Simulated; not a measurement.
**AlN (P6_3mc): Au_Al, q = −1**

Wanted: the geometry of Au_Al at charge −1 in AlN (P6_3mc), and the states that it brings. We take a cell of 72 host atoms with 1 Al taken out and 1 Au put in.

Method: plane-wave PAW DFT, r2SCAN; relaxation and single points of a defect supercell at fixed charge in a uniform background.

### Step 1. The starting structure

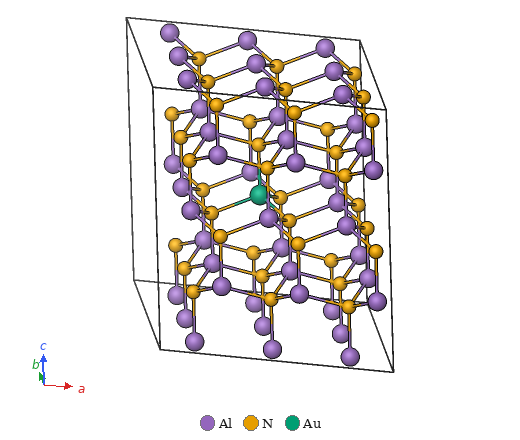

The starting structure, seen slightly off an axis (aluminium purple, nitrogen orange, gold teal). Some periodic images of atoms are drawn too.

The cell holds 72 atoms: 35 Al, 36 N and 1 Au. Cell: a = 9.320 Å, b = 9.320 Å, c = 9.956 Å, α = 90.0°, β = 90.0°, γ = 120.0°. It derives from AlN (space group P6_3mc). Nearest the centre at fractional (0.444, 0.556, 0.500): Au34 at 0.00 Å, N11 at 1.89 Å, N43 at 1.89 Å, N35 at 1.89 Å, N40 at 1.90 Å, Al9 at 3.07 Å, Al13 at 3.07 Å, Al41 at 3.07 Å. The cell carries charge −1.

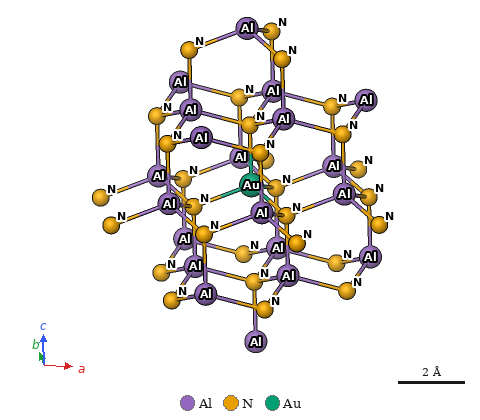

The atoms within 5 Å of the centre.

Coordinates:

```xyz
72
Lattice="9.3196 0.0000 0.0000 -4.6598 8.0710 0.0000 0.0000 0.0000 9.9565" Properties=species:S:1:pos:R:3 pbc="T T T"
Al    1.5533    0.8968    2.4852
Al    0.0000    1.7936    4.9743
N     1.5533    0.8968    4.3848
N     0.0000    1.7936    1.8957
Al    1.5533    0.8968    7.4634
Al    0.0000    1.7936    9.9525
N     1.5533    0.8968    9.3631
N     0.0000    1.7936    6.8739
Al    0.0000    3.5871    2.4852
Al   -1.5533    4.4839    4.9743
N     0.0000    3.5871    4.3848
N    -1.5533    4.4839    1.8957
Al    0.0000    3.5871    7.4634
Al   -1.5533    4.4839    9.9525
N     0.0000    3.5871    9.3631
N    -1.5533    4.4839    6.8739
Al   -1.5533    6.2774    2.4852
Al   -3.1065    7.1742    4.9743
N    -1.5533    6.2774    4.3848
N    -3.1065    7.1742    1.8957
Al   -1.5533    6.2774    7.4634
Al   -3.1065    7.1742    9.9525
N    -1.5533    6.2774    9.3631
N    -3.1065    7.1742    6.8739
Al    4.6598    0.8968    2.4852
Al    3.1065    1.7936    4.9743
N     4.6598    0.8968    4.3848
N     3.1065    1.7936    1.8957
Al    4.6598    0.8968    7.4634
Al    3.1065    1.7936    9.9525
N     4.6598    0.8968    9.3631
N     3.1065    1.7936    6.8739
Al    3.1065    3.5871    2.4852
Au    1.5533    4.4839    4.9743
N     3.1065    3.5871    4.3848
N     1.5533    4.4839    1.8957
Al    3.1065    3.5871    7.4634
Al    1.5533    4.4839    9.9525
N     3.1065    3.5871    9.3631
N     1.5533    4.4839    6.8739
Al    1.5533    6.2774    2.4852
Al    0.0000    7.1742    4.9743
N     1.5533    6.2774    4.3848
N     0.0000    7.1742    1.8957
Al    1.5533    6.2774    7.4634
Al    0.0000    7.1742    9.9525
N     1.5533    6.2774    9.3631
N     0.0000    7.1742    6.8739
Al    7.7663    0.8968    2.4852
Al    6.2130    1.7936    4.9743
N     7.7663    0.8968    4.3848
N     6.2130    1.7936    1.8957
Al    7.7663    0.8968    7.4634
Al    6.2130    1.7936    9.9525
N     7.7663    0.8968    9.3631
N     6.2130    1.7936    6.8739
Al    6.2130    3.5871    2.4852
Al    4.6598    4.4839    4.9743
N     6.2130    3.5871    4.3848
N     4.6598    4.4839    1.8957
Al    6.2130    3.5871    7.4634
Al    4.6598    4.4839    9.9525
N     6.2130    3.5871    9.3631
N     4.6598    4.4839    6.8739
Al    4.6598    6.2774    2.4852
Al    3.1065    7.1742    4.9743
N     4.6598    6.2774    4.3848
N     3.1065    7.1742    1.8957
Al    4.6598    6.2774    7.4634
Al    3.1065    7.1742    9.9525
N     4.6598    6.2774    9.3631
N     3.1065    7.1742    6.8739
```

Screening for the image-charge correction: ε∞ = (4.49, 4.49, 4.72), ε0 = (8.15, 8.15, 9.65), computed on the host (DFPT, PBEsol, on the r2SCAN cell), and a cell off the functional's own equilibrium shifts the ionic part.

The cell's shortest repeat is 9.3 Å.

Spin is on, and the cell's moment is fixed at 1 μB.

### Step 2. Relaxation, r2SCAN

Random displacements of about 0.05 Å break the site symmetry at the start, so that the relaxation can reach a distorted minimum if there is one. Forces are taken at one point at (¼, ¼, ¼). The cell holds 1 electron more than the neutral one, with a uniform background that keeps it neutral on the whole. The electron count is odd, so at least one spin is unpaired; this run locks the moment at 1 μB.

The input, qm1_M1.relax/input.yaml:

```yaml
crystal:
  lattice:
    - [9.31956554, 9.0e-08, 0.0]
    - [-4.65978284, 8.07098046, 0.0]
    - [0.0, 0.0, 9.95647772]
  atoms:
    - { symbol: Al, position: [0.22222222, 0.11111111, 0.24960167] }
    - { symbol: Al, position: [0.11111111, 0.22222222, 0.49960167] }
    - { symbol: "N", position: [0.22222222, 0.11111111, 0.44039833] }
    - { symbol: "N", position: [0.11111111, 0.22222222, 0.19039833] }
    - { symbol: Al, position: [0.22222222, 0.11111111, 0.74960167] }
    - { symbol: Al, position: [0.11111111, 0.22222222, 0.99960167] }
    - { symbol: "N", position: [0.22222222, 0.11111111, 0.94039833] }
    - { symbol: "N", position: [0.11111111, 0.22222222, 0.69039833] }
    - { symbol: Al, position: [0.22222222, 0.44444444, 0.24960167] }
    - { symbol: Al, position: [0.11111111, 0.55555556, 0.49960167] }
    - { symbol: "N", position: [0.22222222, 0.44444444, 0.44039833] }
    - { symbol: "N", position: [0.11111111, 0.55555556, 0.19039833] }
    - { symbol: Al, position: [0.22222222, 0.44444444, 0.74960167] }
    - { symbol: Al, position: [0.11111111, 0.55555556, 0.99960167] }
    - { symbol: "N", position: [0.22222222, 0.44444444, 0.94039833] }
    - { symbol: "N", position: [0.11111111, 0.55555556, 0.69039833] }
    - { symbol: Al, position: [0.22222222, 0.77777778, 0.24960167] }
    - { symbol: Al, position: [0.11111111, 0.88888889, 0.49960167] }
    - { symbol: "N", position: [0.22222222, 0.77777778, 0.44039833] }
    - { symbol: "N", position: [0.11111111, 0.88888889, 0.19039833] }
    - { symbol: Al, position: [0.22222222, 0.77777778, 0.74960167] }
    - { symbol: Al, position: [0.11111111, 0.88888889, 0.99960167] }
    - { symbol: "N", position: [0.22222222, 0.77777778, 0.94039833] }
    - { symbol: "N", position: [0.11111111, 0.88888889, 0.69039833] }
    - { symbol: Al, position: [0.55555556, 0.11111111, 0.24960167] }
    - { symbol: Al, position: [0.44444444, 0.22222222, 0.49960167] }
    - { symbol: "N", position: [0.55555556, 0.11111111, 0.44039833] }
    - { symbol: "N", position: [0.44444444, 0.22222222, 0.19039833] }
    - { symbol: Al, position: [0.55555556, 0.11111111, 0.74960167] }
    - { symbol: Al, position: [0.44444444, 0.22222222, 0.99960167] }
    - { symbol: "N", position: [0.55555556, 0.11111111, 0.94039833] }
    - { symbol: "N", position: [0.44444444, 0.22222222, 0.69039833] }
    - { symbol: Al, position: [0.55555556, 0.44444444, 0.24960167] }
    - { symbol: Au, position: [0.44444444, 0.55555556, 0.49960167] }
    - { symbol: "N", position: [0.55555556, 0.44444444, 0.44039833] }
    - { symbol: "N", position: [0.44444444, 0.55555556, 0.19039833] }
    - { symbol: Al, position: [0.55555556, 0.44444444, 0.74960167] }
    - { symbol: Al, position: [0.44444444, 0.55555556, 0.99960167] }
    - { symbol: "N", position: [0.55555556, 0.44444444, 0.94039833] }
    - { symbol: "N", position: [0.44444444, 0.55555556, 0.69039833] }
    - { symbol: Al, position: [0.55555556, 0.77777778, 0.24960167] }
    - { symbol: Al, position: [0.44444444, 0.88888889, 0.49960167] }
    - { symbol: "N", position: [0.55555556, 0.77777778, 0.44039833] }
    - { symbol: "N", position: [0.44444444, 0.88888889, 0.19039833] }
    - { symbol: Al, position: [0.55555556, 0.77777778, 0.74960167] }
    - { symbol: Al, position: [0.44444444, 0.88888889, 0.99960167] }
    - { symbol: "N", position: [0.55555556, 0.77777778, 0.94039833] }
    - { symbol: "N", position: [0.44444444, 0.88888889, 0.69039833] }
    - { symbol: Al, position: [0.88888889, 0.11111111, 0.24960167] }
    - { symbol: Al, position: [0.77777778, 0.22222222, 0.49960167] }
    - { symbol: "N", position: [0.88888889, 0.11111111, 0.44039833] }
    - { symbol: "N", position: [0.77777778, 0.22222222, 0.19039833] }
    - { symbol: Al, position: [0.88888889, 0.11111111, 0.74960167] }
    - { symbol: Al, position: [0.77777778, 0.22222222, 0.99960167] }
    - { symbol: "N", position: [0.88888889, 0.11111111, 0.94039833] }
    - { symbol: "N", position: [0.77777778, 0.22222222, 0.69039833] }
    - { symbol: Al, position: [0.88888889, 0.44444444, 0.24960167] }
    - { symbol: Al, position: [0.77777778, 0.55555556, 0.49960167] }
    - { symbol: "N", position: [0.88888889, 0.44444444, 0.44039833] }
    - { symbol: "N", position: [0.77777778, 0.55555556, 0.19039833] }
    - { symbol: Al, position: [0.88888889, 0.44444444, 0.74960167] }
    - { symbol: Al, position: [0.77777778, 0.55555556, 0.99960167] }
    - { symbol: "N", position: [0.88888889, 0.44444444, 0.94039833] }
    - { symbol: "N", position: [0.77777778, 0.55555556, 0.69039833] }
    - { symbol: Al, position: [0.88888889, 0.77777778, 0.24960167] }
    - { symbol: Al, position: [0.77777778, 0.88888889, 0.49960167] }
    - { symbol: "N", position: [0.88888889, 0.77777778, 0.44039833] }
    - { symbol: "N", position: [0.77777778, 0.88888889, 0.19039833] }
    - { symbol: Al, position: [0.88888889, 0.77777778, 0.74960167] }
    - { symbol: Al, position: [0.77777778, 0.88888889, 0.99960167] }
    - { symbol: "N", position: [0.88888889, 0.77777778, 0.94039833] }
    - { symbol: "N", position: [0.77777778, 0.88888889, 0.69039833] }
  host:
    repeats: [3, 3, 2]
    atoms:
      - { symbol: Al, position: [0.66666667, 0.33333333, 0.49920333] }
      - { symbol: Al, position: [0.33333333, 0.66666667, 0.99920333] }
      - { symbol: "N", position: [0.66666667, 0.33333333, 0.88079667] }
      - { symbol: "N", position: [0.33333333, 0.66666667, 0.38079667] }
total_charge: -1
basis:
  ecutwfc: 500
  xc_grid: 2
hamiltonian:
  xc: r2scan
  pseudopotentials: { kind: paw, paw: { folder: soft_1 } }
kpoints:
  mp_grid: { grid: [1, 1, 1], shift: [0.25, 0.25, 0.25] }
magnetization:
  spin_polarized: true
  initial_magnetization: 1
  spin_locking: { lock_magnetization: hard }
scf:
  occupations: { method: fixed }
  max_iter: 60
output:
  forces: true
  charged_corrections:
    epsilon: [4.49, 4.49, 4.72]
    static_epsilon: [8.15, 8.15, 9.65]
    defect_position: [0.444444, 0.555556, 0.499602]
relax:
  f_tol: 0.02
  max_steps: 80
  random_displacement: { amplitude: 0.05, seed: 357 }
checkpoint:
  write: "../qm1_M1.relax.run"
  compress: false
  write_wavefunctions: true
  write_every: 100000
```

The run is started by

```sh
dft run input.yaml --threads 4 --pin off --max-ram 15073MiB --backend cpu --events-out ev --progress --plain --runs-dir out
```

Numbers of over 12 decimals in the logs are rounded to 6 here.

What it wrote:

```text
[... repeated set-up lines and file paths are left out, and long positions are rounded to six places ...]
Warning: This run holds its total moment fixed (magnetization.spin_locking.lock_magnetization: hard) and mixes its density by anderson or broyden (scf.mixing.algorithm, typed or taken by auto). [...]
Engine: dft, aarch64-unknown-linux-gnu
Pseudopotentials: kind: paw
Pseudopotential: Al, paw, valence charge 3, recommended cutoff 500 eV (meta_gga), soft_1/Al.paw
Pseudopotential: N, paw, valence charge 5, recommended cutoff 500 eV (meta_gga), soft_1/N.paw
Pseudopotential: Au, paw, valence charge 19, recommended cutoff 500 eV (meta_gga), soft_1/Au.paw
Functional definition: r2SCAN
  parameter k0 = 0.174
  parameter k1 = 0.065
  parameter a1 = 4.9479
  exchange = r2scan_x(k0 = k0, k1 = k1, a1 = a1)
  correlation = r2scan_c
Crystal: 72 atoms, lattice volume = 748.907 Å³
Basis set: ecut = 500 eV, 18913 PW (Γ), exchange–correlation on 144×144×150 points (8 copies of the dense FFT grid, shifted against one another)
Bands: 225, of which v1, the nominal top of the filled ones, is band 153 counted from 1 (152 counted from 0)
Symmetry: 1 space group operations
k-points: 1
Non-local potential: Al, projectors of the file, l = 0: 2, l = 1: 2, l = 2: 1
Non-local potential: N, projectors of the file, l = 0: 2, l = 1: 2, l = 2: 1
Non-local potential: Au, projectors of the file, l = 0: 3, l = 1: 2, l = 2: 2, l = 3: 1
PAW form: soft (Blöchl's): semilocal exchange-correlation on the pseudo side does not see the compensation charge
PAW frozen core: Al, regenerated for the run's functional (the file was generated under x = pbe(κ = 0.804, μ = 0.219515), c = pbe(β = 0.066725))
PAW frozen core: N, regenerated for the run's functional (the file was generated under x = pbe(κ = 0.804, μ = 0.219515), c = pbe(β = 0.066725))
PAW frozen core: Au, regenerated for the run's functional (the file was generated under x = pbe(κ = 0.804, μ = 0.219515), c = pbe(β = 0.066725))
PAW one-centre angular grid: Al, 302 points (default); XC on 160 Gauss nodes
PAW one-centre angular grid: N, 302 points (default); XC on 160 Gauss nodes
PAW one-centre angular grid: Au, 590 points (default); XC on 160 Gauss nodes
Initial density: superposition of atomic densities (chi_scale 0.1, normalization cell, long waves kept (reshape's long-wave potential 0.05 eV rms))
Starting moments: Σ|m| = 1 μB on 72 of 72 sites
Initial wavefunctions: pseudopotential atomic-orbital guess
Functional: x = r2scan, c = r2scan; τ floored in thin density (d = 2e-4 eV/Å³)
SCF iter   1: F=—  HF=-46062.010462 eV  |F-HF|=—  |Δ(HF+E_count)|=         —  Δρ=6.74e-2 (↑6.51e-2 ↓6.74e-2)  dr2=1.62e2  dr2_τ=4.84e0  dr2_m=2.51e-1  M=1.000 μB ∫|m|=1.010 μB  β_m=1.20  ethr=3.10e-3  ⟨swp⟩=6.0  Hψ=1692  notcnv=0  defer=134
preconditioner: auto → Resta (q_TF=auto, 2.349 Å⁻¹)  ε∞=3.4  [insulator: Δε(μ)=0.200 eV  Ē_g=15.032 eV  n_scr=162 (ndim 8)  ℏωp=23.4 eV  f_vac=0.000  ε∞_Penn≈3.4]
spin=Collinear: Resta preconditioning applied to the charge; magnetization (m = ρ↑ − ρ↓) channel mixes plain (no charge-response kernel on spin).
SCF iter   2: F=—  HF=-46030.894073 eV  |F-HF|=—  |Δ(HF+E_count)|=    3.11e1  Δρ=3.47e-2 (↑3.47e-2 ↓3.43e-2)  dr2=4.37e1  dr2_τ=3.79e-1  dr2_m=8.55e-3  M=1.000 μB ∫|m|=1.100 μB  β_m=1.20  ethr=3.10e-3  ⟨swp⟩=3.0  Hψ=787  notcnv=0  defer=139  κ⁻¹=1.0e0(r=1)
SCF iter   3: F=—  HF=-46026.663554 eV  |F-HF|=—  |Δ(HF+E_count)|=    4.23e0  Δρ=1.76e-2 (↑1.76e-2 ↓1.76e-2)  dr2=5.86e0  dr2_τ=5.95e-2  dr2_m=2.43e-3  M=1.000 μB ∫|m|=1.132 μB  β_m=1.20  ethr=3.10e-3  ⟨swp⟩=2.0  Hψ=765  notcnv=0  defer=137  κ⁻¹=6.4e-2(r=2)
SCF iter   4: F=—  HF=-46027.271595 eV  |F-HF|=—  |Δ(HF+E_count)|=   6.08e-1  Δρ=1.16e-2 (↑1.16e-2 ↓1.16e-2)  dr2=2.03e0  dr2_τ=2.92e-2  dr2_m=4.65e-4  M=1.000 μB ∫|m|=1.132 μB  β_m=1.20  ethr=1.92e-3  ⟨swp⟩=2.0  Hψ=472  notcnv=0  defer=139  κ⁻¹=6.5e-3(r=3)
[...]
Magnetization: 1.0000 μB (153.0000 up, 152.0000 down)
Absolute magnetization: 1.1686 μB (∫|ρ↑−ρ↓|, with the PAW one-centre terms)
Spin contamination: 0.0044 ħ² per cell (⟨S²⟩ above its minimum at these occupations)
Per-site moments (μB) at R_I (Å): [(3.737415310513479e-5, 0.776276), (-2.2382602434806727e-6, 0.744355), (-9.020255180930993e-5, 0.775849), [... 69 left out ...]
Free energy (F): -46033.810033 eV
Harris-Foulkes:  -46033.810033 eV  (|F-HF|=5.66e-9)
Internal energy: -46033.810033 eV  (E = F + TS)
E sigma→0 (E₀):  -46033.810033 eV
Fermi energy:    8.673052 (↑ 8.589271, ↓ 8.673052) eV
--- Per-component energies (eV) ---
  E_band       = 53.482941
  E_kinetic    = 6257.443710
  E_local      = -11215.924136  (includes V_loc(G=0)·N_el)
  E_nonlocal   = 1667.133545
  E_hartree    = 4457.287832
  E_xc         = -3648.729407
  E_vxc        = -4519.637933  (∫ρ·V_xc dr)
  E_paw        = -31062.598165  (= ΣΔE_a)
  E_vpaw       = -1296.127580  (= ΣTr[D̂ρ^β])
  E_aug_tail   = 0.000401  (compensation charges beyond the density's cutoff)
  E_vtau       = 246.018809  (kinetic-family band-sum trace: ∫τ·v_τ [+ j·A + Jᵃ·Aᵃ] dr)
  E_ewald      = -12485.079248
  E_core_change = -3.344564  (= ΣΔE_core)
  E_smearing   = -0.000000  (= −TS)
  E_closure    = -0.000000  (closes the sum)
  E_deformation_potential = -17.481612  (in the stress; not in F)
  Σ components = -46033.810033   (vs F -46033.810033, Δ=0.00e0)
--- Forces (eV/Å), atoms counted from 1 ---
  atom   1  Al    -0.00027572    -0.00189201     0.00045303
  atom   2  Al     0.00119515    -0.00334510     0.00294588
  [... 6 atoms left out ...]
  atom   9  Al    -0.00081913     0.00212378    -0.00010156
  [... 1 atom left out ...]
  atom  11  N     -0.00702853     0.00300415    -0.00567042
  [... 1 atom left out ...]
  atom  13  Al    -0.00283417    -0.00152533     0.00125166
  [... 20 atoms left out ...]
  atom  34  Au    -0.00215615     0.00619196    -0.00196049
  atom  35  N      0.00393578     0.00021779    -0.00077590
  [... 1 atom left out ...]
  atom  37  Al     0.00211414    -0.00211020     0.00307518
  [... 2 atoms left out ...]
  atom  40  N      0.00099587     0.00239757     0.00455774
  atom  41  Al    -0.00187500     0.00050842     0.00258858
  [... 1 atom left out ...]
  atom  43  N     -0.00395110    -0.00806304     0.00172518
  [... 1 atom left out ...]
  atom  45  Al    -0.00065953     0.00310208     0.00035938
  [... 27 atoms left out ...]
  max |Σ_I F_I| component: 4.05e-3 eV/Å
--- Charged-cell corrections in eV (Makov–Payne, q = -1.000 e, ε = [8.150, 8.150, 9.650]) ---
  F (periodic)     = -46033.810033  (uncorrected; the corrections below are reported, never added to it)
  E_corr1          = +0.262777  (monopole, q²α_M/2ε̄L, of the cell on which ε is isotropic)
  F Makov-Payne    = -46033.547255  (F + E_corr1; no measured alignment; for a localised charge, not one spread in a band: unchecked)
  no potential alignment in this run, which stands beside a crystal: run the host's input off dft write-host-input, and read the two finished runs by dft place-levels (neither reads a slab, a wire or a sheet, whose cell leaves a vacuum)
--- Band table (eV) ---
  k-point 0 ↑: bands = ["-98.4731", "-49.6212", "-49.2337", "-49.0248", [... 217 left out ...] "18.1428", "18.2691", "18.3816", "18.5191"]
  k-point 0 ↓: bands = ["-98.2084", "-49.0824", "-48.9621", "-48.8792", [... 217 left out ...] "18.1539", "18.3085", "18.4002", "18.5319"]
--- Relaxed structure (13 steps of the walk, 13 accepted, 0 SCFs on fresh bases) ---
  F+E_penalty+E_count = -46033.81003266 eV   max|allowed force component| = 8.101e-3 eV/Å
  atoms:
    - { symbol: Al, position: [0.221905, 0.110693, 0.249637] }
    - { symbol: Al, position: [0.108672, 0.218941, 0.500088] }
    [... 6 atoms left out ...]
    - { symbol: Al, position: [0.218296, 0.441674, 0.247546] }
    [... 1 atom left out ...]
    - { symbol: N, position: [0.184948, 0.423549, 0.431209] }
    [... 1 atom left out ...]
    - { symbol: Al, position: [0.218034, 0.442489, 0.752468] }
    [... 20 atoms left out ...]
    - { symbol: Au, position: [0.438598, 0.560757, 0.500904] }
    - { symbol: N, position: [0.570266, 0.428869, 0.430990] }
    [... 1 atom left out ...]
    - { symbol: Al, position: [0.556286, 0.442921, 0.751592] }
    [... 2 atoms left out ...]
    - { symbol: N, position: [0.443397, 0.555805, 0.717635] }
    - { symbol: Al, position: [0.557576, 0.780950, 0.247511] }
    [... 1 atom left out ...]
    - { symbol: N, position: [0.575805, 0.814469, 0.431156] }
    [... 1 atom left out ...]
    - { symbol: Al, position: [0.556734, 0.781176, 0.752461] }
    [... 27 atoms left out ...]
[key lines of the parts left out:]
SCF converged after 2 iterations
```

Wall time 5.5 min (4 threads of Arm Neoverse V2, shared host); peak memory 2.8 GiB; 22 min of CPU time.

[end of part 1 of 2]

[Logs are printed without paths, hosts, clocks, repeated set-up lines and the standing remarks that a program may print on its own settings, such as how far it seeks lower states.]

[Hosts, paths, dates, database ids (printed as entryN), source tags and the programs' standing remarks are cut or masked in the printed files.]

[A defect's name tells the site on which it was built; relaxed atoms can leave that site.]

[For some hosts the program warned that the k-mesh of the response run may be too coarse for force constants and the static dielectric constant; such warnings are not shown here.]
